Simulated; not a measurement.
**PtTe$_{2}$: geometry relaxation (part 1 of 3)**

System: PtTe$_{2}$ (slab, 12 atoms in the cell).
Method: DFT r2SCAN, scalar-relativistic, plane waves, PAW, no spin polarisation.

The structure derives from an entry of the Crystallography Open Database.

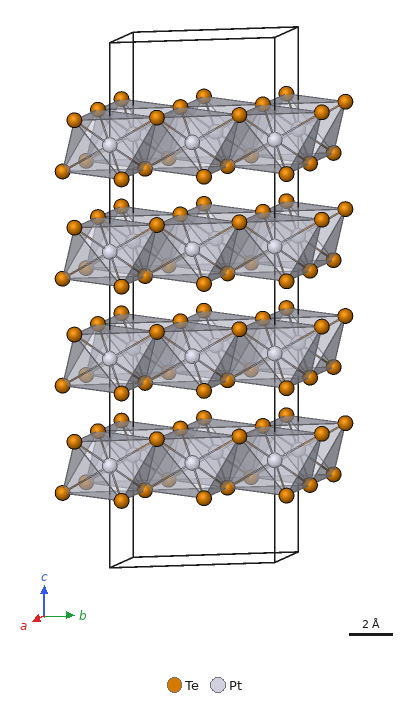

Figure 1. The starting structure (polyhedral view of the 1 × 2 repeat of the cell, with the vacuum cut short, seen slightly off an axis; polyhedra are completed across the faces of the cell). An atom can appear more than once, as a periodic image.

### The input
```yaml
crystal:
  lattice:
    - [4.0336594709, 0.0, 0.0]
    - [-2.0168297355, 3.493251572, 0.0]
    - [0.0, 0.0, 62.006987826]
  atoms:
    - { symbol: Te, position: [0.6666666667, 0.3333333333, 0.3537635891] }
    - { symbol: Pt, position: [0.0, 0.0, 0.376247373] }
    - { symbol: Te, position: [0.3333333333, 0.6666666667, 0.3980284601] }
    - { symbol: Te, position: [0.6666666667, 0.3333333333, 0.4366583776] }
    - { symbol: Pt, position: [0.0, 0.0, 0.4586945921] }
    - { symbol: Te, position: [0.3333333333, 0.6666666667, 0.480828745] }
    - { symbol: Te, position: [0.6666666667, 0.3333333333, 0.519171255] }
    - { symbol: Pt, position: [0.0, 0.0, 0.5413054079] }
    - { symbol: Te, position: [0.3333333333, 0.6666666667, 0.5633416224] }
    - { symbol: Te, position: [0.6666666667, 0.3333333333, 0.6019715399] }
    - { symbol: Pt, position: [0.0, 0.0, 0.623752627] }
    - { symbol: Te, position: [0.3333333333, 0.6666666667, 0.6462364109] }
  periodic: [true, true, false]
basis:
  ecutwfc: 500
kpoints:
  mp_grid: { grid: [12, 12, 1] }
hamiltonian:
  xc: r2scan
scf:
  occupations: { method: gaussian, width: 0.1 }
output:
  forces: true
  stress: true
  eigenvalues: true
  write_density: true
  write_potential: true
  elf: true
  volumetric_format: npy
relax:
  adjacent_minimum: "off"
  f_tol: 0.005
  max_steps: 50
  cell: { stress_2d_tol: 0.02 }
```

Launched with:
```bash
dft run input.yaml --threads 8 --pin off --max-ram 22528MiB --backend cpu --events-out ev --progress --plain --runs-dir out
```

### What the program printed
```
Engine: dft, aarch64-unknown-linux-gnu
Pseudopotentials: kind: paw
Pseudopotential: Te, paw, valence charge 16, recommended cutoff 500 eV (meta_gga), Te.paw
Pseudopotential: Pt, paw, valence charge 18, recommended cutoff 500 eV (meta_gga), Pt.paw
Functional definition: r2SCAN
  parameter k0 = 0.174
  parameter k1 = 0.065
  parameter a1 = 4.9479
  exchange = r2scan_x(k0 = k0, k1 = k1, a1 = a1)
  correlation = r2scan_c
Crystal: 12 atoms, lattice volume = 873.715 Å³
Basis set: ecut = 500 eV, 22337 PW (Γ), exchange–correlation on 120×120×1920 points (64 copies of the dense FFT grid, shifted against one another)
Bands: 120, of which v1, the nominal top of the filled ones, is band 100 counted from 1 (99 counted from 0)
Symmetry: 12 space group operations
Space group: P-3m1 (ITA 164), of the structure as read, at distance tolerance 9.6e-5 Å
k-points: 19 of 144
Non-local potential: Te, projectors of the file, l = 0: 2, l = 1: 2, l = 2: 2, l = 3: 2
Non-local potential: Pt, projectors of the file, l = 0: 3, l = 1: 2, l = 2: 2, l = 3: 1
PAW form: soft (Blöchl's): semilocal exchange-correlation on the pseudo side does not see the compensation charge
PAW frozen core: Te, regenerated for the run's functional (the file was generated under x = pbe(κ = 0.804, μ = 0.2195149727645171), c = pbe(β = 0.06672455060314922))
PAW frozen core: Pt, regenerated for the run's functional (the file was generated under x = pbe(κ = 0.804, μ = 0.2195149727645171), c = pbe(β = 0.06672455060314922))
PAW one-centre angular grid: Te, 590 points (default); XC on 160 Gauss nodes
PAW one-centre angular grid: Pt, 590 points (default); XC on 160 Gauss nodes
Initial density: superposition of atomic densities (neutral atoms: chi_scale 0, normalization atom), corrected by the library's trained network
Initial wavefunctions: pseudopotential atomic-orbital guess
Functional: x = r2scan, c = r2scan; τ floored in thin density (d = 2e-4 eV/Å³)
SCF iter   1: F=—  HF=-106110.475679 eV  |F-HF|=—  |Δ(HF+E_count)|=         —  Δρ=3.36e-3  dr2=1.20e-1  dr2_τ=1.37e-1  ethr=1.77e-3  ⟨swp⟩=14.4  Hψ=14819  notcnv=0  defer=78
preconditioner: auto → LDOS  [metal: Δε(μ)=0.055 eV  Ē_g=9.262 eV  σ=0.100 eV  W_gap=0.30  n_scr=180 (ndim 8)  ℏωp=11.8 eV  f_vac=0.652  D(μ)=5.36/eV (n_scr^D=20)  β→1.0]
SCF iter   2: F=—  HF=-106110.595406 eV  |F-HF|=—  |Δ(HF+E_count)|=   1.20e-1  Δρ=1.69e-3  dr2=3.81e-2  dr2_τ=1.04e-2  ethr=5.98e-5  ⟨swp⟩=3.9  Hψ=5828  notcnv=0  defer=222
SCF iter   3: F=—  HF=-106110.590390 eV  |F-HF|=—  |Δ(HF+E_count)|=   5.02e-3  Δρ=3.81e-4  dr2=1.80e-3  dr2_τ=2.67e-4  ethr=1.90e-5  ⟨swp⟩=4.0  Hψ=5107  notcnv=0  defer=222
SCF iter   4: F=—  HF=-106110.590598 eV  |F-HF|=—  |Δ(HF+E_count)|=   2.08e-4  Δρ=1.52e-4  dr2=4.14e-4  dr2_τ=1.85e-5  ethr=9.01e-7  ⟨swp⟩=3.1  Hψ=4558  notcnv=0  defer=222
SCF iter   5: F=—  HF=-106110.590549 eV  |F-HF|=—  |Δ(HF+E_count)|=   4.92e-5  Δρ=3.58e-5  dr2=1.85e-5  dr2_τ=1.78e-6  ethr=2.07e-7  ⟨swp⟩=2.8  Hψ=4036  notcnv=0  defer=222
SCF iter   6: F=—  HF=-106110.591071 eV  |F-HF|=—  |Δ(HF+E_count)|=   5.23e-4  Δρ=9.54e-6  dr2=4.68e-6  dr2_τ=1.44e-7  ethr=9.23e-9  ⟨swp⟩=3.5  Hψ=4188  notcnv=0  defer=222
SCF iter   7: F=—  HF=-106110.591072 eV  |F-HF|=—  |Δ(HF+E_count)|=   3.78e-7  Δρ=3.24e-6  dr2=4.14e-7  dr2_τ=7.24e-9  ethr=2.34e-9  ⟨swp⟩=2.8  Hψ=3623  notcnv=0  defer=222
SCF iter   8: F=-106110.591072 eV  HF=-106110.591072 eV  |F-HF|=5.81e-8  |Δ(HF+E_count)|=   3.73e-9  Δρ=1.28e-6  dr2=7.73e-8  dr2_τ=1.57e-9  ethr=5.00e-11  ⟨swp⟩=30.7  Hψ=26376  notcnv=0
SCF 1 converged in 8 iterations: F = -106110.591072 eV  dr2 = 7.73e-8
  greatest PAW one-centre occupation: 1.000 electrons in one spin orbital (limit 2), on the Pt atom at site 10 (counted from 0), in its partial waves of l = 0
relax step   1: F+E_penalty+E_count = -106110.59107178 eV  Δ(F+E_penalty+E_count) = +0.000e0 eV  max|allowed force component| = 2.519e-1 eV/Å  Δτ_max = 0.0000 Å  P = +2.512 N/m  Ω = 873.715 Å³  fix = [c, alpha, beta]  reactions: c +0.000 N/m  (8 SCF iters, dr2 threshold 1.00e-7 eV, accepted)
Crystal: 12 atoms, lattice volume = 899.927 Å³
Basis set: ecut = 500 eV, 22949 PW (Γ), exchange–correlation on 120×120×1920 points (64 copies of the dense FFT grid, shifted against one another)
Initial density: handed on by an earlier stage of this run
Initial wavefunctions: those handed on with the density
iter 1 solved again at ethr=7.91e-5 eV; its pass at ethr=3.10e-3 eV (dr2=1.58e-1 eV) is discarded
SCF iter   1: F=—  HF=-106107.950744 eV  |F-HF|=—  |Δ(HF+E_count)|=         —  Δρ=7.01e-3  dr2=1.60e-1  dr2_τ=7.23e0  ethr=7.91e-5  ⟨swp⟩=4.2  Hψ=13120  notcnv=0
preconditioner: auto → LDOS  [metal: Δε(μ)=0.023 eV  Ē_g=9.125 eV  σ=0.100 eV  W_gap=0.13  n_scr=178 (ndim 8)  ℏωp=11.6 eV  f_vac=0.650  D(μ)=5.43/eV (n_scr^D=20)  β→1.0]
SCF iter   2: F=—  HF=-106110.568914 eV  |F-HF|=—  |Δ(HF+E_count)|=    2.62e0  Δρ=2.85e-3  dr2=7.10e-2  dr2_τ=2.51e-3  ethr=7.91e-5  ⟨swp⟩=3.9  Hψ=5750  notcnv=0  defer=1
SCF iter   3: F=—  HF=-106110.554284 eV  |F-HF|=—  |Δ(HF+E_count)|=   1.46e-2  Δρ=9.41e-4  dr2=2.29e-2  dr2_τ=9.64e-4  ethr=3.55e-5  ⟨swp⟩=3.0  Hψ=5240  notcnv=0  defer=41
SCF iter   4: F=—  HF=-106110.553386 eV  |F-HF|=—  |Δ(HF+E_count)|=   8.99e-4  Δρ=4.06e-4  dr2=4.33e-3  dr2_τ=7.59e-5  ethr=1.15e-5  ⟨swp⟩=2.9  Hψ=4492  notcnv=0  defer=41
SCF iter   5: F=—  HF=-106110.552986 eV  |F-HF|=—  |Δ(HF+E_count)|=   3.99e-4  Δρ=1.65e-4  dr2=1.68e-3  dr2_τ=5.13e-5  ethr=2.16e-6  ⟨swp⟩=2.9  Hψ=4180  notcnv=0  defer=42
SCF iter   6: F=—  HF=-106110.552889 eV  |F-HF|=—  |Δ(HF+E_count)|=   9.72e-5  Δρ=5.78e-5  dr2=1.18e-4  dr2_τ=3.67e-6  ethr=8.41e-7  ⟨swp⟩=2.4  Hψ=2917  notcnv=0  defer=42
SCF iter   7: F=—  HF=-106110.553391 eV  |F-HF|=—  |Δ(HF+E_count)|=   5.02e-4  Δρ=2.41e-5  dr2=6.24e-6  dr2_τ=6.97e-7  ethr=5.88e-8  ⟨swp⟩=3.0  Hψ=4431  notcnv=0  defer=42
SCF iter   8: F=-106110.553390 eV  HF=-106110.553390 eV  |F-HF|=1.65e-8  |Δ(HF+E_count)|=   1.18e-6  Δρ=6.94e-6  dr2=5.93e-7  dr2_τ=5.65e-8  ethr=6.00e-10  ⟨swp⟩=28.3  Hψ=28871  notcnv=0
SCF 2 converged in 8 iterations: F = -106110.553390 eV  dr2 = 5.93e-7
[... from here on the iterations of each SCF are left out, up to the last one ...]
  Residual-converged pass: ⟨swp⟩=1.1  Hψ=2358  notcnv=0  max |occ|·‖R‖ = 7.1e-9 eV (tolerance 1.0e-8 eV)  dr2=5.93e-7  dr2_τ=5.65e-8  dr2_onsite=3.37e-8  max |Δocc| = 4.9e-11
relax step   2: F+E_penalty+E_count = -106110.55338989 eV  Δ(F+E_penalty+E_count) = +3.768e-2 eV  max|allowed force component| = 6.398e-1 eV/Å  Δτ_max = 0.1948 Å  P = -0.217 N/m  Ω = 899.927 Å³  energy of the carried Pulay correction = -1.673e-3 eV  fix = [c, alpha, beta]  (8 SCF iters, dr2 threshold 1.20e-6 eV, rejected (line search))
Crystal: 12 atoms, lattice volume = 883.754 Å³
Basis set: ecut = 500 eV, 22565 PW (Γ), exchange–correlation on 120×120×1920 points (64 copies of the dense FFT grid, shifted against one another)
preconditioner: auto → LDOS  [metal: Δε(μ)=0.030 eV  Ē_g=9.197 eV  σ=0.100 eV  W_gap=0.17  n_scr=180 (ndim 8)  ℏωp=11.7 eV  f_vac=0.650  D(μ)=5.20/eV (n_scr^D=20)  β→1.0]
SCF 3 converged in 13 iterations: F = -106110.658965 eV  dr2 = 2.22e-12
relax step   3: F+E_penalty+E_count = -106110.65896501 eV  Δ(F+E_penalty+E_count) = -6.789e-2 eV  max|allowed force component| = 7.610e-2 eV/Å  Δτ_max = 0.0948 Å  P = +0.299 N/m  Ω = 883.754 Å³  energy of the carried Pulay correction = -6.465e-4 eV  fix = [c, alpha, beta]  reactions: c +0.000 N/m  (13 SCF iters, accepted)
Crystal: 12 atoms, lattice volume = 883.337 Å³
preconditioner: auto → LDOS  [metal: Δε(μ)=0.040 eV  Ē_g=9.122 eV  σ=0.100 eV  W_gap=0.22  n_scr=180 (ndim 8)  ℏωp=11.7 eV  f_vac=0.647  D(μ)=5.07/eV (n_scr^D=20)  β→1.0]
SCF 4 converged in 9 iterations: F = -106110.692797 eV  dr2 = 1.44e-8
relax step   4: F+E_penalty+E_count = -106110.69279692 eV  Δ(F+E_penalty+E_count) = -3.383e-2 eV  max|allowed force component| = 4.794e-2 eV/Å  Δτ_max = 0.0971 Å  P = -0.297 N/m  Ω = 883.337 Å³  energy of the carried Pulay correction = -6.197e-4 eV  fix = [c, alpha, beta]  reactions: c -0.000 N/m  (9 SCF iters, dr2 threshold 3.62e-7 eV, accepted)
Crystal: 12 atoms, lattice volume = 879.228 Å³
Basis set: ecut = 500 eV, 22457 PW (Γ), exchange–correlation on 120×120×1920 points (64 copies of the dense FFT grid, shifted against one another)
preconditioner: auto → LDOS  [metal: Δε(μ)=0.050 eV  Ē_g=9.080 eV  σ=0.100 eV  W_gap=0.28  n_scr=180 (ndim 8)  ℏωp=11.7 eV  f_vac=0.642  D(μ)=4.90/eV (n_scr^D=18)  β→1.0]
SCF 5 converged in 9 iterations: F = -106110.726048 eV  dr2 = 2.67e-8
relax step   5: F+E_penalty+E_count = -106110.72604805 eV  Δ(F+E_penalty+E_count) = -3.325e-2 eV  max|allowed force component| = 4.251e-2 eV/Å  Δτ_max = 0.1464 Å  P = -0.257 N/m  Ω = 879.228 Å³  energy of the carried Pulay correction = -3.560e-4 eV  fix = [c, alpha, beta]  reactions: c -0.000 N/m  (9 SCF iters, dr2 threshold 1.44e-7 eV, accepted)
Crystal: 12 atoms, lattice volume = 874.448 Å³
Basis set: ecut = 500 eV, 22361 PW (Γ), exchange–correlation on 120×120×1920 points (64 copies of the dense FFT grid, shifted against one another)
preconditioner: auto → LDOS  [metal: Δε(μ)=0.045 eV  Ē_g=9.030 eV  σ=0.100 eV  W_gap=0.25  n_scr=180 (ndim 8)  ℏωp=11.8 eV  f_vac=0.635  D(μ)=4.81/eV (n_scr^D=18)  β→1.0]
SCF 6 converged in 9 iterations: F = -106110.749104 eV  dr2 = 5.22e-8
relax step   6: F+E_penalty+E_count = -106110.74910384 eV  Δ(F+E_penalty+E_count) = -2.306e-2 eV  max|allowed force component| = 3.577e-2 eV/Å  Δτ_max = 0.1950 Å  P = -0.092 N/m  Ω = 874.448 Å³  energy of the carried Pulay correction = -4.747e-5 eV  fix = [c, alpha, beta]  reactions: c -0.000 N/m  (9 SCF iters, dr2 threshold 1.13e-7 eV, accepted)
Crystal: 12 atoms, lattice volume = 870.874 Å³
Basis set: ecut = 500 eV, 22277 PW (Γ), exchange–correlation on 120×120×1920 points (64 copies of the dense FFT grid, shifted against one another)
preconditioner: auto → LDOS  [metal: Δε(μ)=0.050 eV  Ē_g=9.061 eV  σ=0.100 eV  W_gap=0.28  n_scr=180 (ndim 8)  ℏωp=11.8 eV  f_vac=0.631  D(μ)=4.94/eV (n_scr^D=20)  β→1.0]
SCF 7 converged in 9 iterations: F = -106110.753847 eV  dr2 = 4.47e-8
relax step   7: F+E_penalty+E_count = -106110.75384737 eV  Δ(F+E_penalty+E_count) = -4.744e-3 eV  max|allowed force component| = 5.603e-2 eV/Å  Δτ_max = 0.1387 Å  P = +0.067 N/m  Ω = 870.874 Å³  energy of the carried Pulay correction = +1.843e-4 eV  fix = [c, alpha, beta]  reactions: c +0.000 N/m  (9 SCF iters, dr2 threshold 8.00e-8 eV, accepted)
Crystal: 12 atoms, lattice volume = 871.150 Å³
preconditioner: auto → LDOS  [metal: Δε(μ)=0.055 eV  Ē_g=9.118 eV  σ=0.100 eV  W_gap=0.30  n_scr=180 (ndim 8)  ℏωp=11.8 eV  f_vac=0.630  D(μ)=4.96/eV (n_scr^D=20)  β→1.0]
SCF 8 converged in 8 iterations: F = -106110.754881 eV  dr2 = 9.95e-8
relax step   8: F+E_penalty+E_count = -106110.75488065 eV  Δ(F+E_penalty+E_count) = -1.033e-3 eV  max|allowed force component| = 1.464e-2 eV/Å  Δτ_max = 0.0279 Å  P = +0.036 N/m  Ω = 871.150 Å³  energy of the carried Pulay correction = +1.664e-4 eV  fix = [c, alpha, beta]  reactions: c +0.000 N/m  (8 SCF iters, dr2 threshold 1.96e-7 eV, accepted)
Crystal: 12 atoms, lattice volume = 871.306 Å³
Basis set: ecut = 500 eV, 22301 PW (Γ), exchange–correlation on 120×120×1920 points (64 copies of the dense FFT grid, shifted against one another)
preconditioner: auto → LDOS  [metal: Δε(μ)=0.053 eV  Ē_g=9.114 eV  σ=0.100 eV  W_gap=0.29  n_scr=180 (ndim 8)  ℏωp=11.8 eV  f_vac=0.630  D(μ)=4.98/eV (n_scr^D=20)  β→1.0]
SCF 9 converged in 8 iterations: F = -106110.754958 eV  dr2 = 1.19e-8
relax step   9: F+E_penalty+E_count = -106110.75495837 eV  Δ(F+E_penalty+E_count) = -7.772e-5 eV  max|allowed force component| = 1.318e-3 eV/Å  Δτ_max = 0.0095 Å  P = -0.008 N/m  Ω = 871.306 Å³  energy of the carried Pulay correction = +1.562e-4 eV  fix = [c, alpha, beta]  reactions: c -0.000 N/m  (8 SCF iters, dr2 threshold 1.34e-8 eV, accepted)
Initial wavefunctions: pseudopotential atomic-orbital guess (no wavefunctions were taken with the density)
iter 1 solved again at ethr=2.30e-7 eV; its pass at ethr=3.10e-3 eV (dr2=4.61e-4 eV) is discarded
SCF iter   1: F=—  HF=-106110.754293 eV  |F-HF|=—  |Δ(HF+E_count)|=         —  Δρ=2.90e-6  dr2=2.40e-8  dr2_τ=7.93e-8  ethr=2.30e-7  ⟨swp⟩=6.5  Hψ=23240  notcnv=0
eigensolver tolerance schedule: the retry pair's looser diagonalisation over-reported the residual by 19197.74 of it (diagonalisation noise at an unbounded share of the residual, at the tolerance the schedule requests for it); recorded, not acted on — ethr = c·dr2/N_el stays at c = 1.0e-1
preconditioner: auto → LDOS  [metal: Δε(μ)=0.053 eV  Ē_g=9.108 eV  σ=0.100 eV  W_gap=0.29  n_scr=180 (ndim 8)  ℏωp=11.8 eV  f_vac=0.630  D(μ)=4.99/eV (n_scr^D=20)  β→1.0]
SCF iter   2: F=—  HF=-106110.754803 eV  |F-HF|=—  |Δ(HF+E_count)|=   5.10e-4  Δρ=1.32e-6  dr2=1.47e-8  dr2_τ=2.58e-9  ethr=1.20e-11  ⟨swp⟩=6.0  Hψ=8357  notcnv=0
SCF iter   3: F=—  HF=-106110.754803 eV  |F-HF|=—  |Δ(HF+E_count)|=  1.46e-11  Δρ=3.83e-7  dr2=1.10e-9  dr2_τ=2.11e-10  ethr=7.35e-12  ⟨swp⟩=2.5  Hψ=4098  notcnv=0
SCF iter   4: F=—  HF=-106110.754803 eV  |F-HF|=—  |Δ(HF+E_count)|=  3.49e-10  Δρ=1.45e-7  dr2=4.19e-10  dr2_τ=3.23e-11  ethr=1.00e-12  ⟨swp⟩=3.2  Hψ=4865  notcnv=0
SCF iter   5: F=—  HF=-106110.754803 eV  |F-HF|=—  |Δ(HF+E_count)|=  2.18e-10  Δρ=3.56e-8  dr2=7.81e-11  dr2_τ=3.83e-12  ethr=1.00e-12  ⟨swp⟩=2.4  Hψ=2869  notcnv=0
SCF iter   6: F=—  HF=-106110.754803 eV  |F-HF|=—  |Δ(HF+E_count)|=  7.71e-10  Δρ=2.03e-8  dr2=1.04e-11  dr2_τ=4.40e-13  ethr=1.00e-12  ⟨swp⟩=1.4  Hψ=2436  notcnv=0
SCF iter   7: F=—  HF=-106110.754803 eV  |F-HF|=—  |Δ(HF+E_count)|=  1.75e-10  Δρ=9.49e-9  dr2=2.48e-12  dr2_τ=7.38e-14  ethr=1.00e-12  ⟨swp⟩=21.5  Hψ=16071  notcnv=0
SCF iter   8: F=-106110.754803 eV  HF=-106110.754803 eV  |F-HF|=2.91e-11  |Δ(HF+E_count)|=  5.82e-10  Δρ=3.64e-9  dr2=1.50e-13  dr2_τ=1.49e-14  ethr=1.00e-12  ⟨swp⟩=10.2  Hψ=12389  notcnv=0
SCF 10 converged in 8 iterations: F = -106110.754803 eV  dr2 = 1.50e-13
relax step  10: F+E_penalty+E_count = -106110.75480300 eV  Δ(F+E_penalty+E_count) = +1.554e-4 eV  max|allowed force component| = 1.315e-3 eV/Å  Δτ_max = 0.0000 Å  P = -0.008 N/m  Ω = 871.306 Å³  fix = [c, alpha, beta]  reactions: c -0.000 N/m  stress off target by 8.32e-3 N/m on what of the cell is left free  SCF on the basis re-selected at this cell (its energy is not comparable with the rows above)  (8 SCF iters)
```

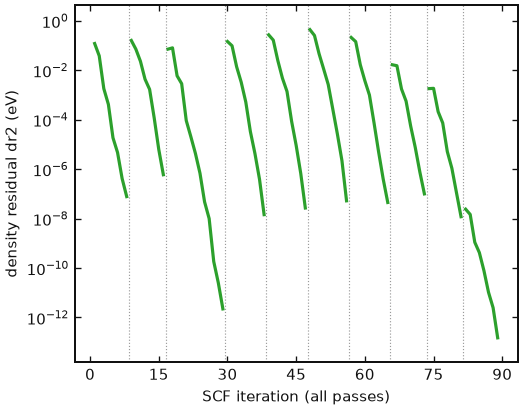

Figure 2. Convergence of the self-consistent field: density residual dr2 against the SCF iteration. The dotted lines part the SCF passes of the relaxation: geometry steps, rejected trials and re-solves on a re-selected basis. The 10 passes take 8 to 13 iterations each, 89 in all.

Timing: a run of the r2SCAN cell relaxation behind this (12 atoms in its input) took 11 min of wall time on 8 threads of Arm Neoverse V1, with a peak memory of 7.4 GiB. The host was shared with other jobs. The program was a development build.
